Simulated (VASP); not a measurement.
**AlRu5: convergence with the plane-wave cutoff and number of MPI ranks**

How sensitive are energy, pressure and forces of AlRu5 to the plane-wave cutoff and number of MPI ranks? The atoms are off their equilibrium sites, so that forces can be compared too. The series runs use PBE, on a cell relaxed with PBE. The plane-wave cutoff tried: ENCUT = 140; ENCUT = 180; ENCUT = 220; ENCUT = 240; ENCUT = 280; ENCUT = 310; ENCUT = 380; ENCUT = 480. The number of MPI ranks tried: 1 ranks; 2 ranks; 4 ranks; 8 ranks. The cell is invented: it takes the structure of COD entry 1523670, GdRh5 (space group 191 there), with all of its atoms replaced by other elements, volume scaled by an estimate. It may not be a known or stable phase.

Method: PBE; plane waves and PAW (Ru_pv, Al); invented cell, in VASP 6.6.1.

## (1) The starting structure

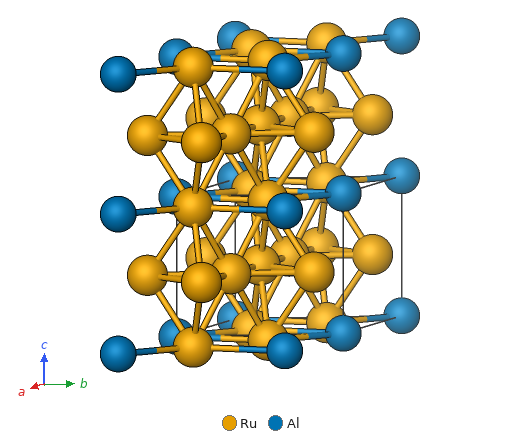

Start, viewed slightly off an axis; ruthenium orange, aluminium blue. 2×1×2 cells are drawn. Some periodic images of atoms are drawn too.

Structure file:

```
Ru Al
1.0
     4.91293    0.00000    0.00000
    -2.45647    4.25472    0.00000
     0.00000    0.00000    4.09348
Ru Al
5 1
Direct
  0.50000 0.00000 0.50000
  0.50000 0.50000 0.50000
  0.00000 0.50000 0.50000
  0.33333 0.66667 0.00000
  0.66667 0.33333 0.00000
  0.00000 0.00000 0.00000
```

## (2) Rough relaxation of the start cell

The start is only an estimate, so a cheap relaxation brings it near a minimum before any careful run. PBE, the usual starting point, adds the gradient of the density.

Input file INCAR:

```
SYSTEM = AlRu5
PREC = Normal
ENCUT = 400
EDIFF = 1E-05
NELM = 60
ISMEAR = -1
SIGMA = 0.05
LREAL = .FALSE.
ALGO = Fast
GGA = PE
NBANDS = 45
LORBIT = 11
LWAVE = .FALSE.
LCHARG = .FALSE.
KPAR = 8
IBRION = 2
NSW = 40
ISIF = 3
EDIFFG = -0.04
```

Input file POSCAR:

```
AlRu5
1.0
    4.9129320000      0.0000000000      0.0000000000
   -2.4564660000      4.2547240000      0.0000000000
    0.0000000000      0.0000000000      4.0934760000
Ru Al
5 1
Direct
    0.5000000000      0.0000000000      0.5000000000
    0.5000000000      0.5000000000      0.5000000000
    0.0000000000      0.5000000000      0.5000000000
    0.3333333300      0.6666666700      0.0000000000
    0.6666666700      0.3333333300      0.0000000000
    0.0000000000      0.0000000000      0.0000000000
```

Input file KPOINTS:

```
Automatic mesh
0
Gamma
4 4 4
0 0 0
```

Potentials, in the order of the species: Ru_pv and Al (PBE family, release 64).

Launch:

```console
$ mpirun -np 8 vasp_std
```

Log:

```text
[banner, memory and clock lines left out]
running    8 mpi-ranks, on    1 nodes
 distrk:  each k-point on    1 cores,    8 groups
 distr:  one band on    1 cores,    1 groups

 POSCAR found type information on POSCAR RuAl
 POSCAR found :  2 types and       6 ions
|                                                                             |
|           W    W    AA    RRRRR   N    N  II  N    N   GGGG   !!!           |
|           W    W   A  A   R    R  NN   N  II  NN   N  G    G  !!!           |
|           W    W  A    A  R    R  N N  N  II  N N  N  G       !!!           |
|           W WW W  AAAAAA  RRRRR   N  N N  II  N  N N  G  GGG   !            |
|           WW  WW  A    A  R   R   N   NN  II  N   NN  G    G                |
|           W    W  A    A  R    R  N    N  II  N    N   GGGG   !!!           |
|                                                                             |
|     For optimal performance we recommend to set                             |
|       NCORE = 2 up to number-of-cores-per-socket                            |
|     NCORE specifies how many cores store one orbital (NPAR=cpu/NCORE).      |
|     This setting can greatly improve the performance of VASP for DFT.       |
|     The default, NCORE=1 might be grossly inefficient on modern             |
|     multi-core architectures or massively parallel machines. Do your        |
|     Unfortunately you need to use the default for GW and RPA                |
|     calculations (for HF NCORE is supported but not extensively tested      |
|     yet).                                                                   |
|                                                                             |

 LDA part: xc-table for (Slater+PW92), standard interpolation
 POSCAR, INCAR and KPOINTS ok, starting setup
 FFT: planning ... GRIDC
 FFT: planning ... GRID_SOFT
 FFT: planning ... GRID
 WAVECAR not read
 entering main loop
       N       E                     dE             d eps       ncg     rms          rms(c)
DAV:   1     0.773410551405E+03    0.77341E+03   -0.37691E+04  1160   0.141E+03
DAV:   2    -0.175868833567E+02   -0.79100E+03   -0.76557E+03  1140   0.484E+02
DAV:   3    -0.470151902684E+02   -0.29428E+02   -0.28169E+02  1337   0.911E+01
DAV:   4    -0.476372267899E+02   -0.62204E+00   -0.62048E+00  1226   0.114E+01
DAV:   5    -0.476532409341E+02   -0.16014E-01   -0.16012E-01  1341   0.179E+00    0.344E+01
RMM:   6    -0.457425161043E+02    0.19107E+01   -0.50327E+00  1080   0.137E+01    0.137E+01
RMM:   7    -0.465131858899E+02   -0.77067E+00   -0.22526E+00  1081   0.706E+00    0.104E+01
RMM:   8    -0.454434379085E+02    0.10697E+01   -0.10453E+00  1084   0.528E+00    0.296E+00
RMM:   9    -0.454292854590E+02    0.14152E-01   -0.14869E-01  1090   0.131E+00    0.432E-01
RMM:  10    -0.454295494273E+02   -0.26397E-03   -0.18892E-02  1115   0.497E-01    0.254E-01
RMM:  11    -0.454297254076E+02   -0.17598E-03   -0.52085E-03  1114   0.324E-01    0.113E-01
RMM:  12    -0.454296946318E+02    0.30776E-04   -0.10831E-03  1162   0.123E-01    0.457E-02
RMM:  13    -0.454297020058E+02   -0.73740E-05   -0.29113E-04  1030   0.642E-02    0.275E-02
RMM:  14    -0.454297056970E+02   -0.36912E-05   -0.56840E-05   818   0.317E-02
   1 F= -.45429706E+02 E0= -.45388928E+02  d E =-.454297E+02
 curvature:   0.00 expect dE= 0.000E+00 dE for cont linesearch  0.000E+00
 trial: gam= 0.00000 g(F)=  0.420E-42 g(S)=  0.838E+01 ort = 0.000E+00 (trialstep = 0.100E+01)
 search vector abs. value=  0.838E+01
 bond charge predicted
       N       E                     dE             d eps       ncg     rms          rms(c)
DAV:   1    -0.255448304375E+03   -0.21002E+03   -0.43393E+03  1095   0.518E+02    0.249E+02
RMM:   2    -0.820011641156E+02    0.17345E+03   -0.53445E+02  1095   0.137E+02    0.106E+02
RMM:   3    -0.740232832134E+02    0.79779E+01   -0.10297E+02  1105   0.488E+01    0.815E+01
RMM:   4    -0.480569454569E+02    0.25966E+02   -0.50204E+01  1087   0.364E+01    0.764E+01
RMM:   5    -0.443513776357E+02    0.37056E+01   -0.12565E+01  1096   0.154E+01    0.513E+01
RMM:   6    -0.443255392886E+02    0.25838E-01   -0.61857E+00  1103   0.111E+01    0.169E+01
RMM:   7    -0.436720742695E+02    0.65347E+00   -0.30881E+00  1103   0.671E+00    0.969E+00
RMM:   8    -0.431185320103E+02    0.55354E+00   -0.53703E-01  1115   0.257E+00    0.287E+00
RMM:   9    -0.431102926315E+02    0.82394E-02   -0.13266E-01  1213   0.984E-01    0.277E+00
RMM:  10    -0.431064279195E+02    0.38647E-02   -0.26964E-02  1106   0.751E-01    0.101E+00
RMM:  11    -0.431075285520E+02   -0.11006E-02   -0.11398E-02  1160   0.412E-01    0.511E-01
RMM:  12    -0.431074267998E+02    0.10175E-03   -0.34435E-03  1231   0.195E-01    0.228E-01
RMM:  13    -0.431073280356E+02    0.98764E-04   -0.76882E-04  1126   0.123E-01    0.705E-02
RMM:  14    -0.431073479748E+02   -0.19939E-04   -0.27666E-04  1174   0.580E-02    0.364E-02
RMM:  15    -0.431073582918E+02   -0.10317E-04   -0.41347E-05   757   0.230E-02    0.111E-02
RMM:  16    -0.431073580788E+02    0.21300E-06   -0.77063E-06   605   0.102E-02
   2 F= -.43107358E+02 E0= -.43047788E+02  d E =0.232235E+01
[... from here on, the cycles between the ionic steps are left out ...]
   3 F= -.46573553E+02 E0= -.46514986E+02  d E =-.114385E+01
   4 F= -.46585000E+02 E0= -.46527642E+02  d E =-.115529E+01
   5 F= -.46585669E+02 E0= -.46528644E+02  d E =-.115596E+01
   6 F= -.46896993E+02 E0= -.46849036E+02  d E =-.311324E+00
   7 F= -.46913738E+02 E0= -.46873546E+02  d E =-.328069E+00
   8 F= -.46914169E+02 E0= -.46872974E+02  d E =-.328500E+00
   9 F= -.46904681E+02 E0= -.46867578E+02  d E =0.948768E-02
 trial-energy change:    0.009488  1 .order    0.008924   -0.031052    0.048900
 step:   0.3423(harm=  0.3513)  dis= 0.00000  next Energy=   -46.920014 (dE=-0.585E-02)
 bond charge predicted
       N       E                     dE             d eps       ncg     rms          rms(c)
DAV:   1    -0.472142345308E+02   -0.30956E+00   -0.66128E+00  1101   0.182E+01    0.428E+00
RMM:   2    -0.469283201776E+02    0.28591E+00   -0.10371E+00  1080   0.593E+00    0.103E+00
RMM:   3    -0.469644951107E+02   -0.36175E-01   -0.19771E-01  1084   0.178E+00    0.198E+00
RMM:   4    -0.469201248434E+02    0.44370E-01   -0.66835E-02  1083   0.128E+00    0.424E-01
RMM:   5    -0.469201666676E+02   -0.41824E-04   -0.23464E-02  1083   0.560E-01    0.150E-01
RMM:   6    -0.469198365807E+02    0.33009E-03   -0.41413E-03  1107   0.308E-01    0.938E-02
RMM:   7    -0.469200088104E+02   -0.17223E-03   -0.11956E-03  1155   0.125E-01    0.402E-02
RMM:   8    -0.469200640240E+02   -0.55214E-04   -0.31140E-04  1100   0.643E-02    0.234E-02
RMM:   9    -0.469200655777E+02   -0.15537E-05   -0.51652E-05   784   0.282E-02
  10 F= -.46920066E+02 E0= -.46880486E+02  d E =-.589703E-02
 curvature:  -0.22 expect dE=-0.399E-04 dE for cont linesearch -0.853E-09
 trial: gam=-0.02676 g(F)=  0.109E-41 g(S)=  0.183E-03 ort = 0.129E-04 (trialstep = 0.792E+00)
 search vector abs. value=  0.213E-03
 reached required accuracy - stopping structural energy minimisation
```

Wall time 29 s (8 MPI ranks of AMD EPYC 7R43, shared host); peak memory 1.1 GiB; 3.7 min of CPU time.

Lines that name or quote the potential files are left out of all logs, and their timing lines are given in words.

From OUTCAR (step 2):

```text
ion  position               nearest neighbor table
   1  0.500  0.000  0.500-   2 2.46   3 2.46   2 2.46   3 2.46   4 2.49   5 2.49   4 2.49   5 2.49
                             6 3.20   6 3.20   6 3.20   6 3.20
   2  0.500  0.500  0.500-   3 2.46   3 2.46   1 2.46   1 2.46   4 2.49   5 2.49   4 2.49   5 2.49
                             6 3.20   6 3.20   6 3.20   6 3.20
   3  0.000  0.500  0.500-   2 2.46   2 2.46   1 2.46   1 2.46   4 2.49   5 2.49   4 2.49   5 2.49
                             6 3.20   6 3.20   6 3.20   6 3.20
   4  0.333  0.667  0.000-   3 2.49   3 2.49   1 2.49   1 2.49   2 2.49   2 2.49   6 2.84   5 2.84
                             5 2.84   6 2.84   6 2.84   5 2.84
   5  0.667  0.333  0.000-   3 2.49   3 2.49   1 2.49   1 2.49   2 2.49   2 2.49   6 2.84   4 2.84
                             4 2.84   6 2.84   6 2.84   4 2.84
   6  0.000  0.000  0.000-   4 2.84   5 2.84   5 2.84   4 2.84   5 2.84   4 2.84   1 3.20   1 3.20
                             1 3.20   1 3.20   3 3.20   3 3.20   3 3.20   2 3.20   2 3.20   3 3.20

  LATTYP: Found a hexagonal cell.
 ALAT       =     4.9129320000
 C/A-ratio  =     0.8332042862

 Subroutine GETGRP returns: Found 24 space group operations
 (whereof 24 operations were pure point group operations)

The static configuration has the point symmetry D_6h.

 Found     12 irreducible k-points:

   k-points           NKPTS =     12   k-points in BZ     NKDIM =     12   number of bands    NBANDS=     45

   dimension x,y,z NGX =    24 NGY =   24 NGZ =   20
   dimension x,y,z NGXF=    48 NGYF=   48 NGZF=   40

   ENCUT  =  400.0 eV  29.40 Ry    5.42 a.u.   8.01  8.01  6.68*2*pi/ulx,y,z

   NELECT =      73.0000    total number of electrons

 k-points in reciprocal lattice and weights: Automatic mesh
   0.00000000  0.00000000  0.00000000       0.016
   0.25000000  0.00000000  0.00000000       0.094
   0.50000000  0.00000000  0.00000000       0.047
   0.25000000  0.25000000  0.00000000       0.094
   0.00000000  0.00000000  0.25000000       0.031
   0.25000000  0.00000000  0.25000000       0.188
   0.50000000  0.00000000  0.25000000       0.094
   0.25000000  0.25000000  0.25000000       0.188
   0.00000000  0.00000000  0.50000000       0.016
   0.25000000  0.00000000  0.50000000       0.094
   0.50000000  0.00000000  0.50000000       0.047
   0.25000000  0.25000000  0.50000000       0.094

 average (electrostatic) potential at core
       1 -69.8830       2 -69.8830       3 -69.8830       4 -69.5614       5 -69.5614
       6 -70.6689

 E-fermi :  10.1568

 k-point     1 :       0.0000    0.0000    0.0000
  band No.  band energies     occupation
    ...
     30       7.6327      2.00000
     31       8.1486      2.00000
     32       9.7846      1.99883
     33       9.8527      1.99544
     34       9.8527      1.99544
     35      10.2382      0.32814
     36      10.2382      0.32813
     37      10.4763      0.00335
     38      10.5575      0.00066
     39      10.5575      0.00066
    ...

 k-point     2 :       0.2500    0.0000    0.0000
  band No.  band energies     occupation
    ...
     33       9.7308      1.99960
     34       9.7822      1.99889
     35       9.8663      1.99402
     36       9.9917      1.92905
     37      10.2002      0.59131
     38      10.2870      0.13781
     39      10.2883      0.13447
     40      11.5494      0.00000
     41      11.6250      0.00000
     42      11.7962      0.00000
    ...

 k-point     3 :       0.5000    0.0000    0.0000
  band No.  band energies     occupation
    ...
     35       9.2178      2.00000
     36       9.4600      2.00000
     37       9.5090      2.00000
     38       9.7122      1.99973
     39      10.1870      0.70731
     40      10.3976      0.01608
     41      10.4556      0.00506
     42      11.8464      0.00000
     43      13.3156      0.00000
     44      13.3362      0.00000
    ...

  Total        0.1028902      0.1028902     -0.0398636      0.0000000      0.0000000     -0.0000000
  in kB        1.7464319      1.7464320     -0.6766340      0.0000000      0.0000000     -0.0000000
  external PRESSURE =       0.9387433 kB  Pullay stress =       0.0000000 kB

  energy-cutoff  :      400.00
  volume of cell :       94.39
      direct lattice vectors                 reciprocal lattice vectors
     4.859288269  0.000000000 -0.000000000     0.205791454  0.118813749  0.000000000
    -2.429644134  4.208267163 -0.000000000    -0.000000000  0.237627499  0.000000000
     0.000000000 -0.000000000  4.615906906     0.000000000  0.000000000  0.216642151

 POSITION                                       TOTAL-FORCE (eV/Angst)
 -----------------------------------------------------------------------------------
      2.42964      0.00000      2.30795         0.000000      0.000000      0.000000
      1.21482      2.10413      2.30795         0.000000      0.000000      0.000000
     -1.21482      2.10413      2.30795         0.000000     -0.000000      0.000000
     -0.00000      2.80551     -0.00000        -0.000000      0.000000      0.000000
      2.42964      1.40276     -0.00000         0.000000     -0.000000     -0.000000
      0.00000      0.00000     -0.00000         0.000000     -0.000000      0.000000
 -----------------------------------------------------------------------------------
    total drift:                               -0.000000     -0.000000     -0.000000

  FREE ENERGIE OF THE ION-ELECTRON SYSTEM (eV)
  ---------------------------------------------------
  free  energy   TOTEN  =       -46.9200655777 eV

  energy  without entropy=      -46.8409072437  energy(sigma->0) =      -46.88048641

 reached required accuracy - stopping structural energy minimisation

 total charge
# of ion       s       p       d       tot
------------------------------------------
    1        0.436   6.283   6.036  12.755
    2        0.436   6.283   6.036  12.755
    3        0.436   6.283   6.036  12.755
    4        0.353   6.250   5.980  12.582
    5        0.353   6.250   5.980  12.582
    6        0.400   0.276   0.000   0.676
--------------------------------------------------
tot          2.415  31.623  30.067  64.105

[... 3 further parts left out ...]
```

CONTCAR:

```
AlRu5
   1.00000000000000
     4.8592882686271786    0.0000000000000000   -0.0000000000000000
    -2.4296441343135893    4.2082671626683110   -0.0000000000000000
     0.0000000000000000   -0.0000000000000000    4.6159069060682798
  Ru              Al
     5     1
Direct
     0.5000000000000000    0.0000000000000000    0.5000000000000000
     0.5000000000000000    0.5000000000000000    0.5000000000000000
     0.0000000000000000    0.5000000000000000    0.5000000000000000
     0.3333333300000021    0.6666666699999979    0.0000000000000000
     0.6666666699999979    0.3333333300000021    0.0000000000000000
     0.0000000000000000    0.0000000000000000    0.0000000000000000
```

This run has no spin polarisation. Its electron count is odd, so without a moment it is a metal by construction. The k-mesh is coarse for a metal. This relaxation is a rough one on cheap settings, only to bring the start near its minimum. After so large a change of volume the plane waves of the start cell no longer fit, so the final stress carries a basis-set error. The run keeps the 24 symmetry operations of its start, so it cannot find a distortion of lower symmetry.

The steps of the relaxation:

```csv
step,energy less that of the first step (eV),largest force (eV/Å),pressure (GPa),volume (Å³)
1,0.0000,0.0000,31.25,85.57
2,2.3223,0.0000,-30.91,124.22
3,-1.1438,0.0000,-6.06,97.62
4,-1.1553,0.0000,-4.01,96.65
5,-1.1560,0.0000,-3.35,96.38
6,-1.4673,0.0000,0.54,94.19
7,-1.4840,0.0000,2.26,93.51
8,-1.4845,0.0000,1.98,93.59
9,-1.4750,0.0000,-2.79,95.71
10,-1.4904,0.0000,0.09,94.39
```

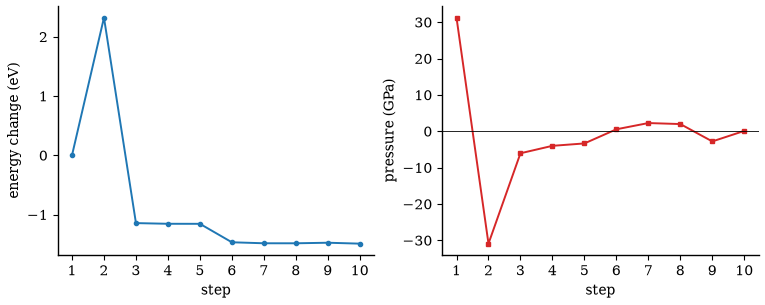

Energy and pressure along the relaxation.

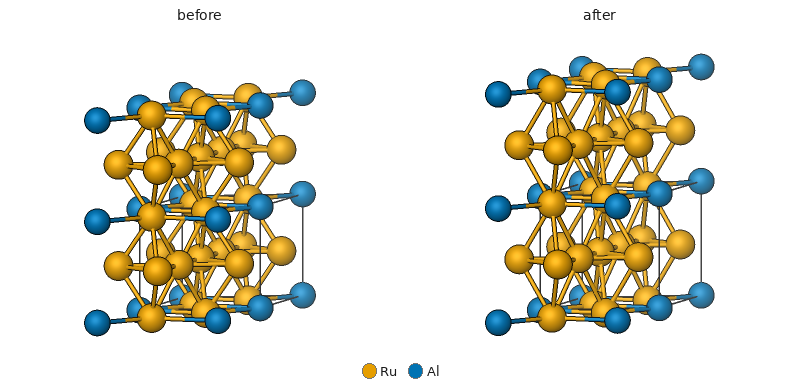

Before and after, at one scale.

```csv
cell as run,before,after,change
a (Å),4.913,4.859,-1.1 %
b (Å),4.913,4.859,-1.1 %
c (Å),4.093,4.616,+12.8 %
volume (Å³/atom),14.26,15.73,+10.3 %
```

The relaxed structure:

```cif
data_structure
_symmetry_space_group_name_H-M 'P 1'
_symmetry_Int_Tables_number 1
_cell_length_a 4.8593
_cell_length_b 4.8593
_cell_length_c 4.6159
_cell_angle_alpha 90.000
_cell_angle_beta 90.000
_cell_angle_gamma 120.000
_cell_volume 94.39
loop_
_atom_site_label
_atom_site_type_symbol
_atom_site_fract_x
_atom_site_fract_y
_atom_site_fract_z
_atom_site_occupancy
Ru1 Ru 0.50000 0.00000 0.50000 1
Ru2 Ru 0.50000 0.50000 0.50000 1
Ru3 Ru 0.00000 0.50000 0.50000 1
Ru4 Ru 0.33333 0.66667 0.00000 1
Ru5 Ru 0.66667 0.33333 0.00000 1
Al6 Al 0.00000 0.00000 0.00000 1
```

Numbers from this step:

- electrons: 73
- bands: 45
- irreducible k-points: 12
- symmetry operations: 24
- free energy (TOTEN): -46.92 eV
- energy at zero smearing: -46.88 eV
- Fermi energy: 10.16 eV
- pressure: 0.09387 GPa
- metallic: yes
- SCF cycles over all ionic steps: 104

It ends with forces that vanish by symmetry and a pressure of 0.09 GPa.

(Continued in part 2 of 4.)

[Lines on the potential files, build, host, timing and source positions are cut from VASP's logs without a mark.]

[Logs are printed without paths, hosts, clocks, repeated set-up lines and the standing remarks that a program may print on its own settings, such as how far it seeks lower states.]

[Hosts, paths, dates, database ids (printed as entryN), source tags and the programs' standing remarks are cut or masked in the printed files.]

[A measured line is paired with the nearest computed mode of its activity, which favours agreement.]

[In band tables of VASP the shares of atoms and orbitals are scaled to a sum of 1 inside the atoms' spheres.]
